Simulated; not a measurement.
# Valence spectra of ScTaPb₂O₆ from ultraviolet to X-rays

ScTaPb₂O₆, cubic, space group Fm3̄m (No. 225), with a = 8.211 Å. An r²SCAN calculation by the program (a plane-wave cutoff of 500 eV and 6 × 6 × 6 k-points); the density of states was taken on 8 × 8 × 8 k-points. Each shell's density of states is weighted with its atomic cross section and its angular factor (unpolarised light, analyser at 45°) and broadened (Gaussian of 0.6 eV, Lorentzian of 0.05 eV growing by 0.08 eV per eV of depth).

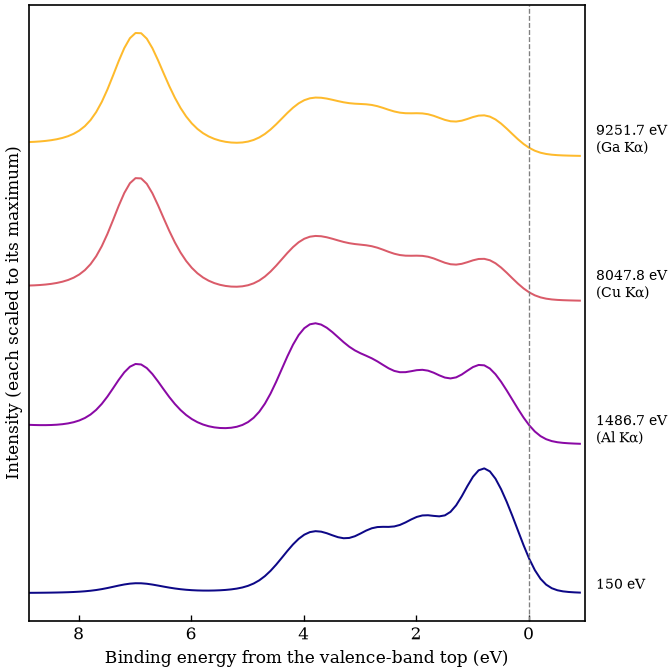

Shares of the plotted intensity:

| photon energy | O 2p (%) | Pb 6s (%) | Ta 5d (%) | Pb 5d (%) |
| --- | --- | --- | --- | --- |
| 150 eV | 90 | 1 | 1 | 1 |
| 1486.7 eV (Al Kα) | 23 | 18 | 31 | 15 |
| 8047.8 eV (Cu Kα) | 2 | 49 | 21 | 14 |
| 9251.7 eV (Ga Kα) | 1 | 52 | 19 | 13 |

The strongest peak in the plot lies at 0.8 eV for 150 eV photons and at 7.0 eV for 8047.8 eV photons. Pb 6s gives 1 % of the plotted intensity at 150 eV and 52 % at 9251.7 eV. Another strong line lies outside the plot: a mix of Pb 5d and O 2s at 16.2 eV. Measured levels of such inner shells lie deeper. Spin–orbit coupling, left out here, splits the Pb 5d line. With the lifetime broadening chosen here, its tail reaches into the plot and counts in the shares.

Kohn–Sham levels stand in for ionisation energies here, which is an approximation. Spin–orbit coupling is left out. It splits the 6p states of Pb by over 1 eV, so the real states there look different. The Pb 5d level splits in two as well. The structure is taken as given: this run doesn't tell whether it is the form that the compound takes at room conditions.

The run (SCF, states at listed k-points, bands and DOS, r2SCAN, ScTaPb2O6, 10 atoms, k-mesh 6×6×6, cutoff 500 eV, dense mesh 8×8×8) took 48 s on 2 threads of Arm Neoverse V1, shared host.
